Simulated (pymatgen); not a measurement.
# X-ray and neutron powder patterns of Mn₂CdO₄

Mn₂CdO₄ (space group I4₁/amd, No. 141), with a = 5.845 Å and c = 9.838 Å (computed by DFT). Both patterns were computed from this one structure by kinematic theory, for Cu Kα radiation (1.5418 Å) and neutrons of 1 Å (nuclear scattering alone). The axis Q = 4π sin θ/λ doesn’t depend on the wavelength, so lines of the same planes stand at the same place.

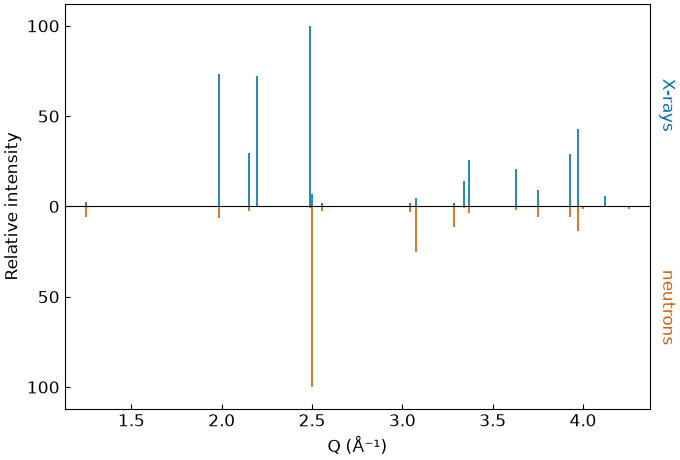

In the range that both cover, (211) (d = 2.526 Å) is the strongest line with X-rays and (202) (d = 2.512 Å) with neutrons. (202) goes from 7 % with X-rays to 100 % with neutrons. (211) goes from 100 % with X-rays to 1 % with neutrons. X-rays scatter from electrons, so Cd with 48 of them outweighs O with 8, and the atoms' scattering falls off towards high Q. Neutrons scatter from nuclei, without such a fall-off, and with scattering lengths that have nothing to do with the number of electrons: 4.9 fm for Cd, −3.7 fm for Mn and 5.8 fm for O. The negative sign of Mn means a phase opposite to that of the other nuclei. The X-ray pattern was computed with B factors of 0.5 to 0.8 Å², the neutron pattern with the atoms at rest. Both patterns are scaled to their strongest line in the range shown; lines under about 0.5 % are missing. Whether Mn₂CdO₄ takes this structure at room conditions isn't tested here.

Measured cost of the runs behind these results (pymatgen, Mn2CdO4), all on 1 thread of Intel Xeon 6975P-C (Granite Rapids), shared host:

| run | wall time |
| --- | --- |
| X-ray powder pattern | 1.1 s |
| neutron powder pattern | 1.1 s |
